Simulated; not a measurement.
# BSiH₂ (doublet): from Hartree-Fock to the top rungs, def2-QZVPP

How much of the correlation energy of BSiH₂ (doublet) does each wave-function method recover here?

The runs use an electronic-structure code, Gaussian basis; def2-QZVPP, core rule «outside noble gas», up to 6 orbitals frozen.

To be run: UHF; ROHF; CCSD(T) on UHF.

2 further runs of the same task are left out: 2 set aside as unsound or not needed. Runs told in other sessions of the task aren't counted.

### Step 1. The system

The geometry is a PBE0/def2-TZVP stationary point (not a proven minimum).

4 atoms, charge 0, spin multiplicity 2.

Atoms are counted from 1 here; the program's logs count them from 0.

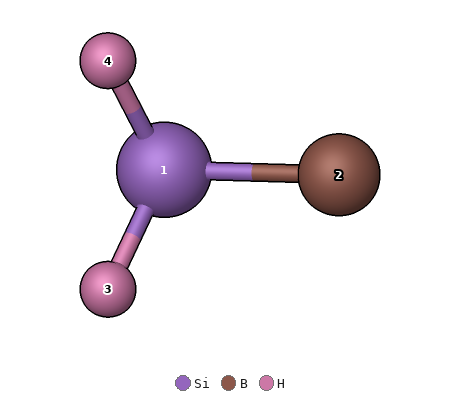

The geometry (silicon purple, boron brown, hydrogen pink); atoms are numbered from 1 in the order of the file.

In the tables R marks a restricted open-shell determinant and U an unrestricted one; energies count from the table's Hartree-Fock row.

### Step 2. UHF

in.yaml reads:

```yaml
crystal:
  periodic: [false, false, false]
  atoms:
    - {symbol: Si, position_ang: [-0.085001, 0.000000, 0.494288]}
    - {symbol: B, position_ang: [0.088473, -0.000001, -1.451856]}
    - {symbol: H, position_ang: [0.709774, -1.206838, 0.899706]}
    - {symbol: H, position_ang: [0.709775, 1.206839, 0.899704]}
basis:
  gaussian: {orbitals: "def2-QZVPP.json"}
magnetization: {spin_polarized: true, initial_magnetization: 1}
hamiltonian: {xc: hf}
output: {orbitals: {seedname: orbitals}}
```

Command:

```console
dft run in.yaml --threads 1 --pin off --events-out ev --progress --plain --max-ram 2393MiB
```

Log:

```text
Functional definition: HF
  name "HF"
  cite "Fock, Z. Phys. 61, 126 (1930) doi:10.1007/BF01340294"
  parent pbe
  exchange = exact_x
  correlation = 0
795 factors; their error is unknown
mean field evaluation 1: about -8559.9176 eV, gradient 9.1e0 eV
mean field evaluation 2: about -8560.9734 eV, gradient 4.5e0 eV
mean field evaluation 4: about -8561.3089 eV, gradient 1.1e0 eV
mean field evaluation 8: about -8561.2999 eV, gradient 7.3e-1 eV
mean field evaluation 16: about -8561.7213 eV, gradient 9.5e-2 eV
mean field evaluation 32: about -8561.7213 eV, gradient 8.4e-4 eV
mean field evaluation 64: about -8561.3056 eV, gradient 1.6e0 eV
mean field evaluation 96: about -8561.6618 eV, gradient 1.0e0 eV
mean field evaluation 128: about -8561.0864 eV, gradient 6.5e-6 eV
mean field evaluation 160: about -8561.7125 eV, gradient 2.2e-1 eV
mean field evaluation 192: about -8561.3022 eV, gradient 7.4e-1 eV
mean field evaluation 224: about -8557.0936 eV, gradient 3.8e-1 eV
mean field -8561.72227298 eV, -314.6374901883 hartree, gradient 1.2e-5 eV, S^2 1.456662; 9 other end points of the search recorded, 0 dependent functions left out
reference -8561.72227298 eV, -314.6374901883 hartree; 11, 10 occupied and 176, 177 virtual orbitals, 795 factors
Total energy: -8561.72227298 eV, -314.6374901883 hartree
```

It took 24 s on 1 thread of Arm Neoverse V1, shared host; peak memory 0.37 GiB.

From the report: ⟨S²⟩ of the determinant 1.457 (pure doublet: 0.75). The determinant of HF (⟨S²⟩ 1.46) is far from a pure spin state, so its energy mixes those of several spin states; that is harmless only where they are near-degenerate.

### Step 3. ROHF

in.yaml: that of step 2 with these lines changed.

```diff
@@ -9,3 +9,3 @@
   gaussian: {orbitals: "def2-QZVPP.json"}
-magnetization: {spin_polarized: true, initial_magnetization: 1}
+magnetization: {spin_polarized: false, initial_magnetization: 1}
 hamiltonian: {xc: hf}
```

Launched as before.

Log:

```text
Functional definition: HF
  name "HF"
  cite "Fock, Z. Phys. 61, 126 (1930) doi:10.1007/BF01340294"
  parent pbe
  exchange = exact_x
  correlation = 0
795 factors; their error is unknown
mean field evaluation 1: about -8559.9305 eV, gradient 1.1e1 eV
mean field evaluation 2: about -8560.7831 eV, gradient 6.7e0 eV
mean field evaluation 4: about -8561.0758 eV, gradient 9.1e-1 eV
mean field evaluation 8: about -8561.1546 eV, gradient 1.8e-1 eV
mean field evaluation 16: about -8559.9577 eV, gradient 1.1e1 eV
mean field evaluation 32: about -8559.5895 eV, gradient 1.8e0 eV
mean field evaluation 64: about -8561.1548 eV, gradient 1.7e-1 eV
mean field -8561.18398859 eV, -314.6177086016 hartree, gradient 1.9e-5 eV, S^2 0.750000; 1 other end points of the search recorded, 0 dependent functions left out
reference -8561.18398859 eV, -314.6177086016 hartree; 11, 10 occupied and 176, 177 virtual orbitals, 795 factors
Total energy: -8561.18398859 eV, -314.6177086016 hartree
```

It took 5.5 s on 1 thread of Arm Neoverse V1, shared host; peak memory 0.28 GiB.

### Step 4. CCSD(T) on UHF

in.yaml: that of step 3 with these lines changed.

```diff
@@ -9,4 +9,3 @@
   gaussian: {orbitals: "def2-QZVPP.json"}
-magnetization: {spin_polarized: false, initial_magnetization: 1}
-hamiltonian: {xc: hf}
-output: {orbitals: {seedname: orbitals}}
+magnetization: {spin_polarized: true, initial_magnetization: 1}
+correlation: {method: ccsd_t, electrons: outside_noble_gas}
```

Command:

```console
dft run in.yaml --threads 4 --pin off --events-out ev --progress --plain --max-ram 9574MiB
```

Log, cut to the lines that bear on the results:

```text
Functional definition: HF
  name "HF"
  cite "Fock, Z. Phys. 61, 126 (1930) doi:10.1007/BF01340294"
  parent pbe
[...]
1105 factors; integrals over basis functions are off by at most 5.4e-4 eV
[...]
mean field -8561.72246730 eV, -314.6374973293 hartree, gradient 1.5e-6 eV, S^2 1.456662; 22 other end points of the search recorded, 0 dependent functions left out
determinant -8561.72246730 eV, -314.6374973293 hartree, with singles and doubles -8567.61883356 eV, -314.8541847928 hartree
determinant -8561.72149023 eV, -314.6374614227 hartree, with singles and doubles -8567.74587410 eV, -314.8588534464 hartree
determinant -8561.34978068 eV, -314.6238013486 hartree, with singles and doubles -8566.72232803 eV, -314.8212388223 hartree
determinant -8561.08663311 eV, -314.6141308538 hartree, with singles and doubles -8566.83389469 eV, -314.8253388214 hartree
[...]
determinant -8561.72246730 eV, -314.6374973293 hartree, with singles and doubles -8567.51820045 eV, -314.8504865940 hartree
determinant -8561.72149023 eV, -314.6374614227 hartree, with singles and doubles -8567.59789657 eV, -314.8534153724 hartree
determinant -8560.99626201 eV, -314.6108097771 hartree, with singles and doubles -8567.61103860 eV, -314.8538983333 hartree
6 core orbitals not correlated: weight in the atoms' cores, before any rotation towards them, 1.000 or more for the frozen orbitals, at most 0.000 for the correlated occupied ones
reference -8561.72149023 eV, -314.6374614227 hartree; 5, 4 occupied and 176, 177 virtual orbitals, 1105 factors
second order -4.59792066 eV of doubles, -0.00000000 eV of singles
cycle   1  -5.87640447 eV  change    1.9e-6 eV  update   4.6e-6
[...]
cycle   4  -5.87639138 eV  change    4.0e-6 eV  update   1.4e-6
perturbative correction -0.32672392 eV, -0.0120068826 hartree
Total energy: -8567.92460553 eV, -314.8654217052 hartree
```

It took 2 min on 4 threads of Arm Neoverse V1, shared host; peak memory 4.5 GiB.

From the report: ⟨S²⟩ of the determinant 1.282 (pure doublet: 0.75); correlation -6.2031 eV; T1 0.083; largest double amplitude 0.12. The determinant of CCSD(T) (⟨S²⟩ 1.28) is far from a pure spin state, so its energy mixes those of several spin states; high orders of coupled cluster remove much of that, low ones don't.

### Step 5. The ladder

No level here is safe as a reference; UCCSD(T) serves as a yardstick only. Rows without a time are mean-field rows or come out of runs for another level: lower rungs of the coupled-cluster runs, or the Hartree-Fock search.

| method | energy from the lowest ROHF (meV) | from UCCSD(T) (meV) | time |
| --- | --- | --- | --- |
| ROHF | 0.0 | +6740.6 |  |
| UHF | -538.3 | +6202.3 | 24 s |
| UMP2 | -5135.4 | +1605.2 |  |
| UCCSD | -6413.9 | +326.7 |  |
| UCCSD(T) | -6740.6 | 0 | 2 min |

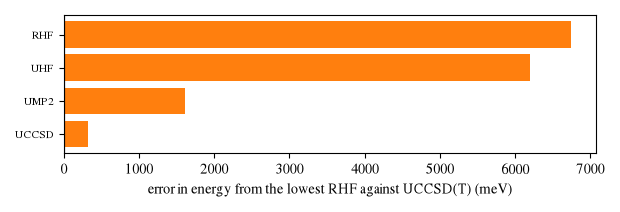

Error of each method against UCCSD(T).

### Step 6. What came out

| quantity | value |
| --- | --- |
| UCCSD(T) from the ROHF energy | -6.7406 eV |
| UMP2 from UCCSD(T) | +1605.2 meV |

Warnings: spin contamination.
